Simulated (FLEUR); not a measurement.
**FeSb: cost and accuracy of the k mesh**

Aim: see how far the moments and order energies of FeSb move with the k mesh, and what each rung costs.

Method: PBE; all-electron FLAPW, Dirac cores, scalar-relativistic bands, in FLEUR MaX-R8.1.

The database entry behind the starting cell differs from later determinations by our own check (0.1 to 0.3 % short, probably kX units), so it need not match the best structure at ambient conditions.

### 1. The starting structure

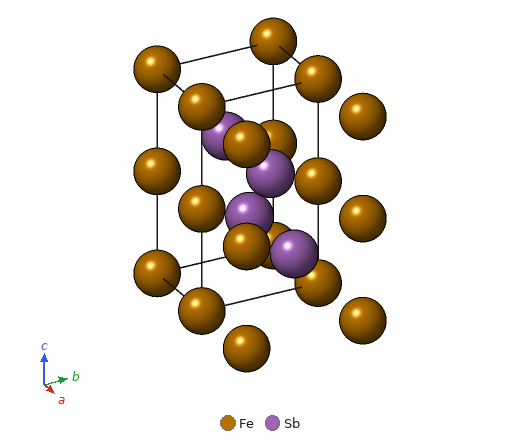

The starting structure, seen slightly off an axis (iron orange, antimony purple). 2×1×1 cells are drawn. Some periodic images of atoms are drawn too.

### 2. Rung 1 (mesh 4×4×2), start ferro ++

The ladder starts at a coarse mesh; cost grows with the number of points.

inpgen writes inp.xml from crystal.txt; cutoffs, mixing, functional, smearing and local orbitals are then set in the file. The k list default-1 (kpts.xml, not shown) is a Γ-centred 4×4×2 mesh; where the ranks do not divide the number of points, some are split in two of half the weight.

File inp.xml:

```
<?xml version="1.0" encoding="UTF-8" standalone="no"?>
<fleurInput fleurInputVersion="0.39">
   <comment>
      FeSb
   </comment>
   <calculationSetup>
      <cutoffs Kmax="3.6" Gmax="10.8" GmaxXC="10.8" numbands="0"/>
      <scfLoop itmax="90" minDistance="0.00002" maxIterBroyd="15" imix="Anderson" alpha="0.05" precondParam="0.0" spinf="2.0" sdNocoIR="T"/>
      <coreElectrons ctail="T" frcor="F" kcrel="0" coretail_lmax="0"/>
      <xcFunctional name="pbe" relativisticCorrections="F"/>
      <magnetism jspins="2"/>
      <soc l_soc="F" theta="0.0" phi="0.0" spav="F"/>
      <expertModes spex="0" secvar="F"/>
      <geometryOptimization l_f="F" forcealpha="1.0" forcemix="BFGS" epsdisp="0.00001" epsforce="0.00001"/>
      <ldaU l_linMix="F" mixParam="0.05" spinf="1.0"/>
   </calculationSetup>
   <cell>
      <bzIntegration valenceElectrons="62.0" mode="hist" fermiSmearingEnergy="0.00183747">
         <kPointListSelection listName="default-1"/>
         <xi:include xmlns:xi="http://www.w3.org/2001/XInclude" href="kpts.xml"> </xi:include>
      </bzIntegration>
      <xi:include xmlns:xi="http://www.w3.org/2001/XInclude" href="sym.xml"> </xi:include>
      <bulkLattice scale="1.0">
         <bravaisMatrix>
            <row-1>    7.6722880659137935     0.0000000000000000     0.0000000000000000</row-1>
            <row-2>   -3.8361440329568968     6.6443963702294768     0.0000000000000000</row-2>
            <row-3>    0.0000000000000000     0.0000000000000000     9.6942950191980000</row-3>
         </bravaisMatrix>
      </bulkLattice>
   </cell>
   <atomSpecies>
      <species name="Iron (Fe) 2.800" element="Fe" atomicNumber="26">
         <mtSphere radius="2.36" gridPoints="781" logIncrement="0.016"/>
         <atomicCutoffs lmax="8" lnonsphr="6"/>
         <electronConfig flipSpins="F">
            <coreConfig>(1s1/2) (2s1/2) (2p1/2) (2p3/2)</coreConfig>
            <valenceConfig>(3s1/2) (3p1/2) (3p3/2) (4s1/2) (3d3/2) (3d5/2)</valenceConfig>
            <stateOccupation state="(3d3/2)" spinUp="1.4" spinDown="1.0"/>
            <stateOccupation state="(3d5/2)" spinUp="3.0" spinDown="0.6"/>
         </electronConfig>
         <energyParameters s="4" p="4" d="3" f="4"/>
         <lo type="SCLO" l="0" n="3" eDeriv="0"/>
         <lo type="SCLO" l="1" n="3" eDeriv="0"/>
      </species>
      <species name="Antimony (Sb)" element="Sb" atomicNumber="51">
         <mtSphere radius="2.56" gridPoints="847" logIncrement="0.015"/>
         <atomicCutoffs lmax="10" lnonsphr="8"/>
         <electronConfig flipSpins="F">
            <coreConfig>(1s1/2) (2s1/2) (2p1/2) (2p3/2) (3s1/2) (3p1/2) (3p3/2) (4s1/2) (3d3/2) (3d5/2) (4p1/2) (4p3/2)</coreConfig>
            <valenceConfig>(5s1/2) (4d3/2) (4d5/2) (5p1/2) (5p3/2)</valenceConfig>
            <stateOccupation state="(5p1/2)" spinUp="0.500000" spinDown="0.500000"/>
            <stateOccupation state="(5p3/2)" spinUp="1.000000" spinDown="1.000000"/>
         </electronConfig>
         <energyParameters s="5" p="5" d="5" f="4"/>
         <lo type="SCLO" l="2" n="4" eDeriv="0"/>
      </species>
   </atomSpecies>
   <atomGroups>
      <atomGroup species="Iron (Fe) 2.800">
         <relPos label="                   1">.0000000000 .0000000000 .0000000000</relPos>
         <relPos label="                   2">.0000000000 .0000000000 1.000/2.000</relPos>
         <force calculate="T" relaxXYZ="TTT"/>
      </atomGroup>
      <atomGroup species="Antimony (Sb)">
         <relPos label="                   3">1.000/3.000 -1.000/3.000 1.000/4.000</relPos>
         <relPos label="                   4">-1.000/3.000 1.000/3.000 -1.000/4.000</relPos>
         <force calculate="T" relaxXYZ="TTT"/>
      </atomGroup>
   </atomGroups>
   <output dos="F" band="F" slice="F">
      <bandDOS minEnergy="-.5*Htr" maxEnergy="0.5*Htr" sigma="0.015" storeEVData="T"/>
      <plotting iplot="0" polar="F">
         <plot TwoD="T" vec1="  1.0  0.0  0.0" vec2="  0.0  1.0  0.0" vec3="  0.0  0.0  1.0" zero="  0.0  0.0  0.0" file="plot"/>
      </plotting>
      <moessbauerParams electricFieldGradient="F" isomerShift="F" coreHyperfine="F" valenceHyperfine="F"/>
   </output>
</fleurInput>
```

File crystal.txt:

```
FeSb
&input film=F cartesian=F /
4.06000000002  0.00000000000  0.00000000000
-2.03000000001  3.51606313938  0.00000000000
0.00000000000  0.00000000000  5.13000000000
1.8897261246
1.0 1.0 1.0

4
26 0.00000000000  0.00000000000  0.00000000000 : 2.800
26 0.00000000000  0.00000000000  0.50000000000 : 2.800
51 0.33333333333  0.66666666667  0.25000000000
51 0.66666666667  0.33333333333  0.75000000000

&kpt div1=4 div2=4 div3=2 gamma=T /
```

On the command line:

```console
> OMP_NUM_THREADS=1 inpgen -f crystal.txt > inpgen.log  # inp.xml is then edited as shown
> OMP_NUM_THREADS=1 mpirun -n 4 fleur_MPI > fleur.log
```

Output:

```text
Welcome to FLEUR        (www.flapw.de)
      MaX-Release 8.1          (www.max-centre.eu)

 ========== k-point set info ==========
 Selected k-point list: default-1
 k-point list type: mesh
 4 x 4 x 2
 Number of k points: 8

 ------------Calculation Setup---------------------------
 Number of MPI-tasks      :            4
 Number of PE/node        :            4
 Number of OMP-threads    :            1
 k-points in parallel     :            4
 pe's per k-point         :            1
 No of k-point loops      :            2
 Eigenvalue solver        :       lapack
 Number of basis functions:          442
 Approximate size of matrices (H+S) per k-point:         0.003 GB
 --------------------------------------------------------
 Iteration:     1   Distance:      17.19598616 me/bohr^3
 Iteration:     2   Distance:      12.75997448 me/bohr^3
 Iteration:     3   Distance:      11.05605980 me/bohr^3
 Iteration:     4   Distance:      10.82775350 me/bohr^3
 Iteration:     5   Distance:       5.16501952 me/bohr^3
 Iteration:     6   Distance:       5.15833527 me/bohr^3
 Iteration:     7   Distance:       2.78008041 me/bohr^3
 Iteration:     8   Distance:       2.69455868 me/bohr^3
 Iteration:     9   Distance:       1.21422169 me/bohr^3
 Iteration:    10   Distance:       1.85951901 me/bohr^3
 Iteration:    11   Distance:       0.48602534 me/bohr^3
 Iteration:    12   Distance:       0.50135831 me/bohr^3
 Iteration:    13   Distance:       0.25730368 me/bohr^3
 Iteration:    14   Distance:       0.21748521 me/bohr^3
 Iteration:    15   Distance:       0.01077815 me/bohr^3
 Iteration:    16   Distance:       0.01036058 me/bohr^3
 Iteration:    17   Distance:       0.00912927 me/bohr^3
 Iteration:    18   Distance:       0.00303730 me/bohr^3
 Iteration:    19   Distance:       0.00155146 me/bohr^3
 Iteration:    20   Distance:       0.00035714 me/bohr^3
 Iteration:    21   Distance:       0.00032663 me/bohr^3
 Iteration:    22   Distance:       0.00020403 me/bohr^3
 Iteration:    23   Distance:       0.00005153 me/bohr^3
 Iteration:    24   Distance:       0.00006370 me/bohr^3
 Iteration:    25   Distance:       0.00001487 me/bohr^3

 ********************************************************************
 Run finished successfully
 Stop message:
   all done
 ********************************************************************

--- out.xml (last complete iteration) ---
<iteration numberForCurrentRun="   25" overallNumber="   25">
         [... left out ...]
         <bandgap value="0.0000000000" units="eV"/>
         <sumValenceSingleParticleEnergies value="-39.4994976604" units="Htr"/>
         <FermiEnergy value="0.3393195563" units="Htr"/>
         <valenceDensity>
            <mtCharges spin="1">
               <mtCharge atomType="1" total="8.4089959" s="1.1905564" p="3.1831903" d="4.0242559" f="0.0088690"/>
               <mtCharge atomType="2" total="6.4497128" s="0.6536161" p="0.7400439" d="5.0312539" f="0.0195225"/>
            </mtCharges>
            <mtCharges spin="2">
               <mtCharge atomType="1" total="6.6593886" s="1.1733882" p="3.1786505" d="2.2966320" f="0.0087970"/>
               <mtCharge atomType="2" total="6.5349466" s="0.6469656" p="0.8354225" d="5.0330320" f="0.0157126"/>
            </mtCharges>
            <spinDependentCharge spin="1" total="32.6161591" interstitial="2.8987418" mtSpheres="29.7174173"/>
            <spinDependentCharge spin="2" total="29.3838409" interstitial="2.9951705" mtSpheres="26.3886704"/>
            <totalCharge value="62.0000000000"/>
         </valenceDensity>
         [... left out ...]
         <magneticMomentsInMTSpheres units="muBohr">
            <globalMagMoment atomType="1" vec="0.00000   0.00000   1.74961"/>
            <localMagMoment atomType="1" vec="0.00000   0.00000   1.74961"/>
            <globalMagMoment atomType="2" vec="0.00000   0.00000  -0.08523"/>
            <localMagMoment atomType="2" vec="0.00000   0.00000  -0.08523"/>
         </magneticMomentsInMTSpheres>
         [... left out ...]
         <totalEnergy value="   -15512.8862285382" units="Htr">
            <sumOfEigenvalues value="    -9312.8515693410">
               <coreElectrons value="-9273.3520716805"/>
               <valenceElectrons value="-39.4994976604"/>
            </sumOfEigenvalues>
            <densityCoulombPotentialIntegral value="-24985.5716303086"/>
            <densityEffectivePotentialIntegral value="-25576.6521100905"/>
            <chargeDenXCDenIntegral value="-453.4828686001"/>
            <FockExchangeEnergyValence value="0.0000000000"/>
            <FockExchangeEnergyCore value="0.0000000000"/>
         [... left out ...]
            <tkbTimesEntropy value="0.0014015298"/>
            <freeEnergy value="-15512.8876300679"/>
            <extrapolationTo0K value="-15512.8869293030"/>
         </totalEnergy>
         <densityConvergence units="me/bohr^3">
            <chargeDensity spin="1" distance="0.0000076491"/>
            <chargeDensity spin="2" distance="0.0000076783"/>
            <overallChargeDensity distance="0.0000037359"/>
            <spinDensity distance="0.0000148652"/>
         </densityConvergence>
      </iteration>
```

The job ended after 11 s (4 MPI ranks of AMD EPYC 9R45, shared host; peak memory 0.29 GiB; 43 s of CPU time).

Spin moment in the muffin-tin sphere by atom:

```
atom  spin moment in the muffin-tin sphere (μB)
 Fe1                                       1.75
 Fe2                                       1.75
 Sb3                                      -0.09
 Sb4                                      -0.09
```

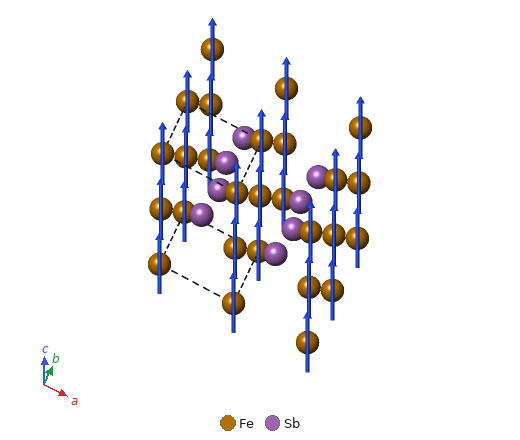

Spin moment in the muffin-tin sphere as arrows, the longest 1.75 μB. Up and down stand for the sign. Arrows give size and sign along the axis of quantisation, drawn up and down the page. 2×2×1 cells are drawn. Some periodic images of atoms are drawn too.

This step gave:

| Item | Value |
| --- | --- |
| free energy | -422127.1771 eV |
| program's band gap on this mesh (in a metal only a level spacing) | 0 eV |
| magnetization | 3.232 μB |
| final state | ferromagnetic, with opposed induced moments |

After 25 cycles the largest moment stands at 1.75 μB.

### 3. Rung 1 (mesh 4×4×2), start antiferro +-

The second start gives the energy difference between the two end states, the quantity that is followed up the ladder.

inp.xml: that of step 2 with these lines changed.

```diff
@@ -44,2 +44,15 @@
       </species>
+      <species name="Iron (Fe) -2.800" element="Fe" atomicNumber="26">
+         <mtSphere radius="2.36" gridPoints="781" logIncrement="0.016"/>
+         <atomicCutoffs lmax="8" lnonsphr="6"/>
+         <electronConfig flipSpins="F">
+            <coreConfig>(1s1/2) (2s1/2) (2p1/2) (2p3/2)</coreConfig>
+            <valenceConfig>(3s1/2) (3p1/2) (3p3/2) (4s1/2) (3d3/2) (3d5/2)</valenceConfig>
+            <stateOccupation state="(3d3/2)" spinUp="1.0" spinDown="1.4"/>
+            <stateOccupation state="(3d5/2)" spinUp="0.6" spinDown="3.0"/>
+         </electronConfig>
+         <energyParameters s="4" p="4" d="3" f="4"/>
+         <lo type="SCLO" l="0" n="3" eDeriv="0"/>
+         <lo type="SCLO" l="1" n="3" eDeriv="0"/>
+      </species>
       <species name="Antimony (Sb)" element="Sb" atomicNumber="51">
@@ -60,2 +73,5 @@
          <relPos label="                   1">.0000000000 .0000000000 .0000000000</relPos>
+         <force calculate="T" relaxXYZ="TTT"/>
+      </atomGroup>
+      <atomGroup species="Iron (Fe) -2.800">
          <relPos label="                   2">.0000000000 .0000000000 1.000/2.000</relPos>
```

crystal.txt: that of step 2 with these lines changed.

```diff
@@ -10,3 +10,3 @@
 26 0.00000000000  0.00000000000  0.00000000000 : 2.800
-26 0.00000000000  0.00000000000  0.50000000000 : 2.800
+26 0.00000000000  0.00000000000  0.50000000000 : -2.800
 51 0.33333333333  0.66666666667  0.25000000000
```

Output:

```text
[banner, memory and clock lines left out]
Welcome to FLEUR        (www.flapw.de)
      MaX-Release 8.1          (www.max-centre.eu)

 ========== k-point set info ==========
 Selected k-point list: default-1
 k-point list type: mesh
 4 x 4 x 2
 Number of k points: 8

 [... set-up left out ...]
 Iteration:     1   Distance:      19.11101561 me/bohr^3
 Iteration:     2   Distance:      15.87440794 me/bohr^3
 Iteration:     3   Distance:      12.35519792 me/bohr^3
 Iteration:     4   Distance:      11.67298720 me/bohr^3
 Iteration:     5   Distance:       5.67777720 me/bohr^3
 Iteration:     6   Distance:       3.13303189 me/bohr^3
 Iteration:     7   Distance:       2.34484254 me/bohr^3
 Iteration:     8   Distance:       2.28510113 me/bohr^3
[... lines left out ...]
[... 40 iterations left out ...]
[... lines left out ...]
 Iteration:    55   Distance:       0.00011327 me/bohr^3
 Iteration:    56   Distance:       0.00008636 me/bohr^3
 Iteration:    57   Distance:       0.00002749 me/bohr^3
 Iteration:    58   Distance:       0.00002349 me/bohr^3
 Iteration:    59   Distance:       0.00002451 me/bohr^3
 Iteration:    60   Distance:       0.00001923 me/bohr^3

 ********************************************************************
 Run finished successfully
 Stop message:
   all done
 ********************************************************************

--- out.xml (last complete iteration) ---
<iteration numberForCurrentRun="   60" overallNumber="   60">
         [... left out ...]
         <bandgap value="0.0137572889" units="eV"/>
         <sumValenceSingleParticleEnergies value="-39.4874238218" units="Htr"/>
         <FermiEnergy value="0.3400741276" units="Htr"/>
         [... left out ...]
         <magneticMomentsInMTSpheres units="muBohr">
            <globalMagMoment atomType="1" vec="0.00000   0.00000   0.87797"/>
            <globalMagMoment atomType="2" vec="0.00000   0.00000  -0.87797"/>
            <globalMagMoment atomType="3" vec="0.00000   0.00000   0.00000"/>
         </magneticMomentsInMTSpheres>
         [... left out ...]
         <totalEnergy value="   -15512.8734762195" units="Htr">
            <sumOfEigenvalues value="    -9313.0696571153">
               <coreElectrons value="-9273.5822332935"/>
               <valenceElectrons value="-39.4874238218"/>
            </sumOfEigenvalues>
         [... left out ...]
            <freeEnergy value="-15512.8756814580"/>
            <extrapolationTo0K value="-15512.8745788387"/>
         </totalEnergy>
         <densityConvergence units="me/bohr^3">
            <chargeDensity spin="1" distance="0.0000132934"/>
            <chargeDensity spin="2" distance="0.0000078617"/>
            <overallChargeDensity distance="0.0000103545"/>
            <spinDensity distance="0.0000192308"/>
         </densityConvergence>
      </iteration>
```

Wall time 27 s (4 MPI ranks); peak memory 0.36 GiB; 1.8 min of CPU time.

Spin moment in the muffin-tin sphere by atom:

```
atom  spin moment in the muffin-tin sphere (μB)
 Fe1                                      0.878
 Fe2                                     -0.878
 Sb3                                      0.000
 Sb4                                      0.000
```

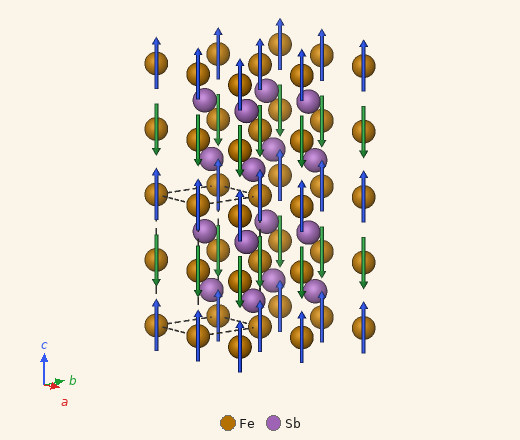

Spin moment in the muffin-tin sphere as arrows, the longest 0.878 μB. Up and down stand for the sign. Arrows give size and sign along the axis of quantisation, drawn up and down the page. The two directions have two colours. 2×2×2 cells are drawn. Some periodic images of atoms are drawn too.

Numbers from this step:

```yaml
free_energy: -422126.8520 eV
program_s_band_gap_on_this_mesh_in_a_metal_only_a_level_spacing: 0.01376 eV
magnetization: 0 μB
final_state: antiferromagnetic
```

This start lies +162.6 meV a seeded atom from the first; its largest moment is 0.878 μB.

### 4. Rung 2 (mesh 4×4×4), start ferro ++

The k list default-1 (kpts.xml, not shown) is a Γ-centred 4×4×4 mesh.

inp.xml: that of step 3 with these lines changed.

```diff
@@ -44,15 +44,2 @@
       </species>
-      <species name="Iron (Fe) -2.800" element="Fe" atomicNumber="26">
-         <mtSphere radius="2.36" gridPoints="781" logIncrement="0.016"/>
-         <atomicCutoffs lmax="8" lnonsphr="6"/>
-         <electronConfig flipSpins="F">
-            <coreConfig>(1s1/2) (2s1/2) (2p1/2) (2p3/2)</coreConfig>
-            <valenceConfig>(3s1/2) (3p1/2) (3p3/2) (4s1/2) (3d3/2) (3d5/2)</valenceConfig>
-            <stateOccupation state="(3d3/2)" spinUp="1.0" spinDown="1.4"/>
-            <stateOccupation state="(3d5/2)" spinUp="0.6" spinDown="3.0"/>
-         </electronConfig>
-         <energyParameters s="4" p="4" d="3" f="4"/>
-         <lo type="SCLO" l="0" n="3" eDeriv="0"/>
-         <lo type="SCLO" l="1" n="3" eDeriv="0"/>
-      </species>
       <species name="Antimony (Sb)" element="Sb" atomicNumber="51">
@@ -73,5 +60,2 @@
          <relPos label="                   1">.0000000000 .0000000000 .0000000000</relPos>
-         <force calculate="T" relaxXYZ="TTT"/>
-      </atomGroup>
-      <atomGroup species="Iron (Fe) -2.800">
          <relPos label="                   2">.0000000000 .0000000000 1.000/2.000</relPos>
```

crystal.txt: that of step 3 with these lines changed.

```diff
@@ -10,3 +10,3 @@
 26 0.00000000000  0.00000000000  0.00000000000 : 2.800
-26 0.00000000000  0.00000000000  0.50000000000 : -2.800
+26 0.00000000000  0.00000000000  0.50000000000 : 2.800
 51 0.33333333333  0.66666666667  0.25000000000
@@ -14,2 +14,2 @@
 
-&kpt div1=4 div2=4 div3=2 gamma=T /
+&kpt div1=4 div2=4 div3=4 gamma=T /
```

Output:

```text
[banner, memory and clock lines left out]
Welcome to FLEUR        (www.flapw.de)
      MaX-Release 8.1          (www.max-centre.eu)

 ========== k-point set info ==========
 Selected k-point list: default-1
 k-point list type: mesh
 4 x 4 x 4
 Number of k points: 12

 [... set-up left out ...]
 Iteration:     1   Distance:      17.83084487 me/bohr^3
 Iteration:     2   Distance:      12.95250768 me/bohr^3
 Iteration:     3   Distance:       8.57832273 me/bohr^3
 Iteration:     4   Distance:       8.68207999 me/bohr^3
 Iteration:     5   Distance:       3.70602447 me/bohr^3
[...]
<sumOfEigenvalues value="    -9312.9902195037">
               <coreElectrons value="-9273.4578322861"/>
               <valenceElectrons value="-39.5323872176"/>
            </sumOfEigenvalues>
         [... left out ...]
            <freeEnergy value="-15512.8855690654"/>
            <extrapolationTo0K value="-15512.8848184192"/>
         </totalEnergy>
         <densityConvergence units="me/bohr^3">
            <chargeDensity spin="1" distance="0.0000030819"/>
            <chargeDensity spin="2" distance="0.0000032398"/>
            <overallChargeDensity distance="0.0000040318"/>
            <spinDensity distance="0.0000048717"/>
         </densityConvergence>
      </iteration>
```

Elapsed: 25 s, on 4 MPI ranks; peak memory 0.29 GiB.

Read from the output:

```
free energy                                                       : -422127.1210 eV
program's band gap on this mesh (in a metal only a level spacing) : 0.01125 eV
magnetization                                                     : 2.682 μB
final state                                                       : ferromagnetic, with opposed induced moments
largest moment                                                    : 1.488 μB
```

The largest moment moves by -0.26 μB from rung 1, at 2.3 times its CPU time.

(Continued in part 2 of 4.)

[Logs and program files are shortened in this print: banners, set-up blocks, solver, clock and traceback lines can be left out without a mark of their own.]

[Logs are printed without paths, hosts, clocks, repeated set-up lines and the standing remarks that a program may print on its own settings, such as how far it seeks lower states.]

[Hosts, paths, dates, database ids (printed as entryN), source tags and the programs' standing remarks are cut or masked in the printed files.]

[Where a cell is said to come from a database of computed structures, the database is the Materials Project.]
